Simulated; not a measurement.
# RbGeBr$_{3}$: what the electrons do

Space group Pna2_1; not relaxed (largest force 0.4 eV/Å).

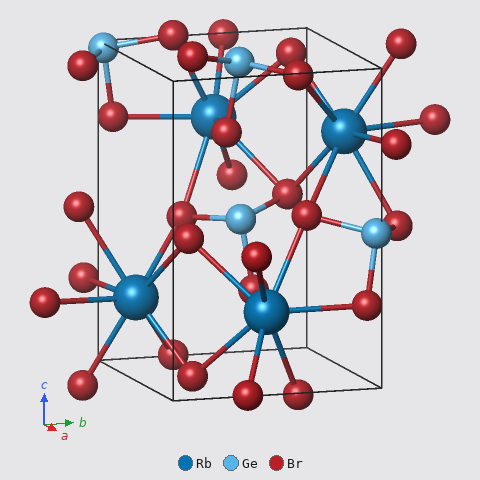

The conventional cell.

Input

```
crystal:
  lattice:
    - [8.129, 0.0, 0.0]
    - [0.0, 7.611, 0.0]
    - [0.0, 0.0, 11.249]
  atoms:
    - { symbol: Rb, position: [0.4288, 0.0264, 0.25] }
    - { symbol: Rb, position: [0.9288, 0.4736, 0.25] }
    - { symbol: Rb, position: [0.0712, 0.5264, 0.75] }
    - { symbol: Rb, position: [0.5712, 0.9736, 0.75] }
    - { symbol: Ge, position: [0.4709, 0.5143, 0.4809] }
    - { symbol: Ge, position: [0.9709, 0.9857, 0.4809] }
    - { symbol: Ge, position: [0.0291, 0.0143, 0.9809] }
    - { symbol: Ge, position: [0.5291, 0.4857, 0.9809] }
    - { symbol: Br, position: [0.4932, 0.5674, 0.2605] }
    - { symbol: Br, position: [0.9932, 0.9326, 0.2605] }
    - { symbol: Br, position: [0.0068, 0.0674, 0.7605] }
    - { symbol: Br, position: [0.5068, 0.4326, 0.7605] }
    - { symbol: Br, position: [0.2163, 0.323, 0.4647] }
    - { symbol: Br, position: [0.7163, 0.177, 0.4647] }
    - { symbol: Br, position: [0.2837, 0.823, 0.9647] }
    - { symbol: Br, position: [0.7837, 0.677, 0.9647] }
    - { symbol: Br, position: [0.3166, 0.7931, 0.5287] }
    - { symbol: Br, position: [0.8166, 0.7069, 0.5287] }
    - { symbol: Br, position: [0.1834, 0.2931, 0.0287] }
    - { symbol: Br, position: [0.6834, 0.2069, 0.0287] }
basis:
  ecutwfc: 420
  fft_grid_basis: typed
kpoints:
  mp_grid: { grid: [4, 4, 4] }
hamiltonian:
  xc: pbe
  pseudopotentials: { kind: paw }
scf:
  occupations: { method: gaussian, width: 0.05 }
output:
  forces: true
  stress: true
  eigenvalues: true
  bader: true
  write_density: true
  volumetric_format: npy
  elf: true
```

Run with:

```sh
dft run input.yaml --threads 4 --pin off --max-ram 8192MiB --backend cpu --events-out ev --progress --plain --runs-dir out
```

The picture shows the conventional cell (a = 8.13 Å, b = 7.61 Å, c = 11.25 Å, α = 90.00°, β = 90.00°, γ = 90.00°).

The calculation used an electronic-structure code, DFT PBE, scalar-relativistic, plane waves, PAW.

Core electrons are frozen (PAW), so the maps are meaningful between the atoms, not at the nuclei.

## 1. Bonding charge

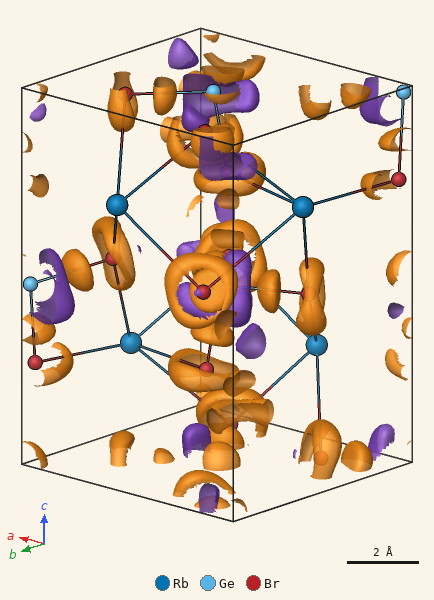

Deformation density (self-consistent density less superposed neutral spherical atoms): orange surfaces at +0.03 and purple ones at −0.03 e/Å³, in the conventional cell seen at an oblique angle (the regions close to the nuclei are left out). Cores are masked to 1.0 Å (Rb), 0.8 Å (Ge) and 0.8 Å (Br).

> Read the map: where is density gained and where lost?

Br–Ge (2.52 Å): Δρ is +0.07 e/Å³ at the midpoint. Br–Rb (3.52 Å): Δρ is +0.005 e/Å³ at the midpoint, so little or no bond charge builds up halfway. Over the whole cell, outside the masked cores, the largest gain, 0.08 e/Å³, lies 1.2 Å from a bromine nucleus and 1.4 Å from a germanium one, and the largest loss lies at the edge of the masked core of Ge. In all about 0.16 e an atom is rearranged against the free atoms. Bader charges: Rb +0.86, Ge +0.93 and Br −0.60 e.

## 2. States by energy

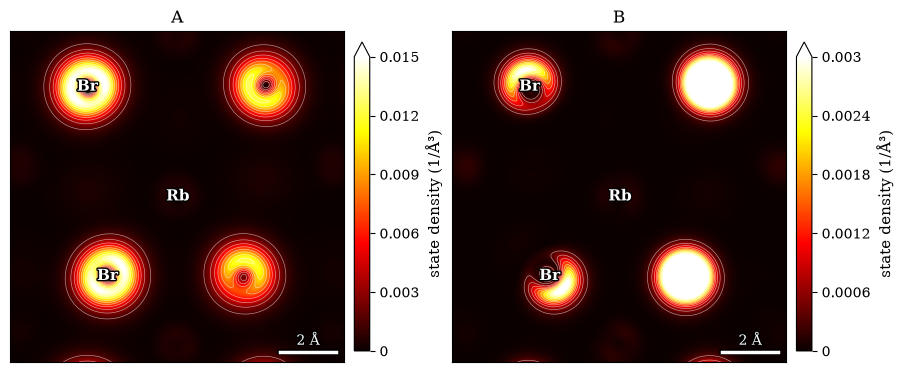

RbGeBr$_{3}$: densities of the states in two energy windows, on the (11̄0) plane of the conventional cell.

> The windows, about the valence-band maximum, are −8.6 to −7.2 eV and −3.0 to −1.5 eV. Which panel shows which?

Panel A: −3.0 to −1.5 eV, the middle third of the upper valence band, mainly Br 4p (over 95 %).
Panel B: −8.6 to −7.2 eV, a separate group of bands, mainly Ge 4s (60 %), Br 4p (30 %) and Br 4s (10 %).
The characters are Löwdin shares on a minimal set of atomic orbitals.

## 3. Another level of theory

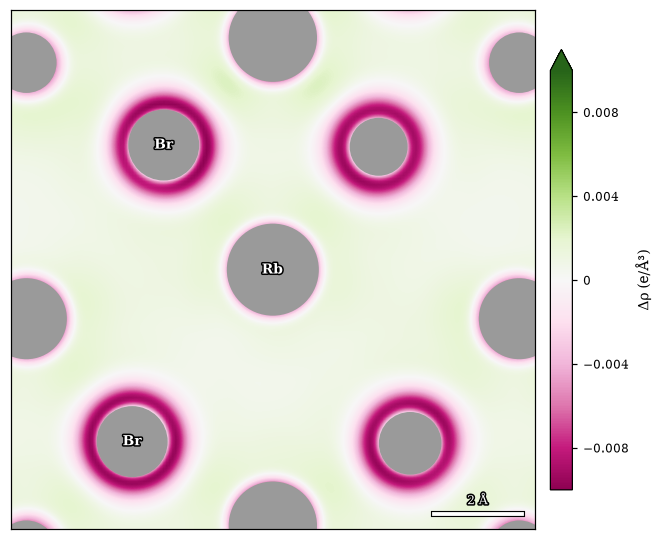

RbGeBr$_{3}$: difference of two self-consistent densities at the same geometry, ρ(LDA) − ρ(PBE), on the (110) plane of the conventional cell. Grey discs cover the cores, where the PAW densities can't be compared. Cores are masked to 1.0 Å (Rb), 0.8 Å (Ge) and 0.8 Å (Br).

Both runs: unnamed code, scalar-relativistic, plane waves and PAW, same cutoff, k-points and PAW files (made with PBE).

> What differs between the two levels of theory?

Against PBE, and outside the masked cores, the largest gain lies at the edge of the masked core of Ge, and the largest loss, 0.010 e/Å³, lies 1.0 Å from a bromine nucleus. Bader charges are Rb +0.86, Ge +0.93 and Br −0.60 e with PBE and Rb +0.84, Ge +0.89 and Br −0.58 e with LDA. At this volume the pressure is 1 GPa with PBE and −1 GPa with LDA. The gap on the mesh is 1.81 eV with PBE and 1.72 eV with LDA.

## 4. Moving an atom

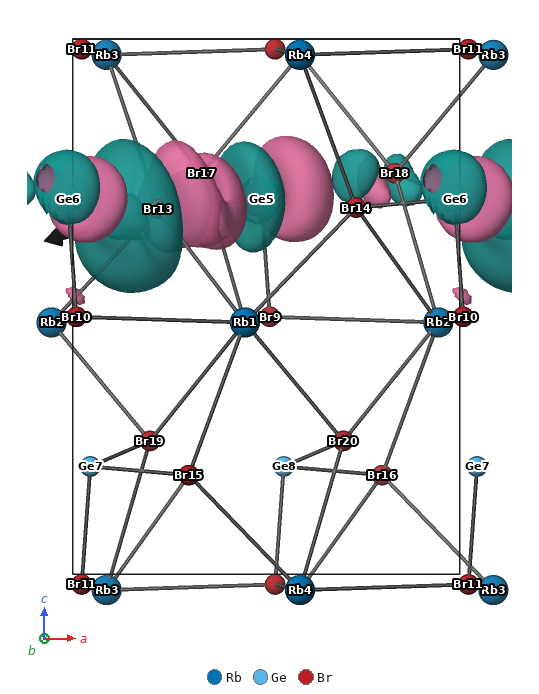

Br13 was moved by 0.10 Å roughly along [−2 −1 0] in the axes of the cell drawn (arrow, not to scale). Change of the density less the rigid motion of the neutral atom's own density: teal surfaces at +0.0015 and pink ones at −0.0015 e/Å³, in the cell of the calculation (origin moved) seen along the b axis.

Not relaxed before the move (largest force 0.4 eV/Å).

> Describe the electronic response.

About 0.08 e is rearranged in the cell. Outside the cores the largest gain lies at the edge of the masked core of Br, and the largest loss, 0.016 e/Å³, lies 1.1 Å from a germanium nucleus and 1.5 Å from a bromine one.

> What restoring force does the calculation give for this move?

The force on it changes by 0.40 eV/Å along the move, against it: a stiffness of about 4 eV/Å² for this sublattice shift.

## 5. Putting it together

LDA binds more tightly than PBE and wants a smaller cell, which shows in its lower pressure at this volume.

Time and hardware: 4 timed runs behind this (inputs of 20 atoms) took 1.9 to 3.1 min of wall time each, on 4 threads of Arm Neoverse N1. The hosts were shared, so the times are rough. The program was a development build.
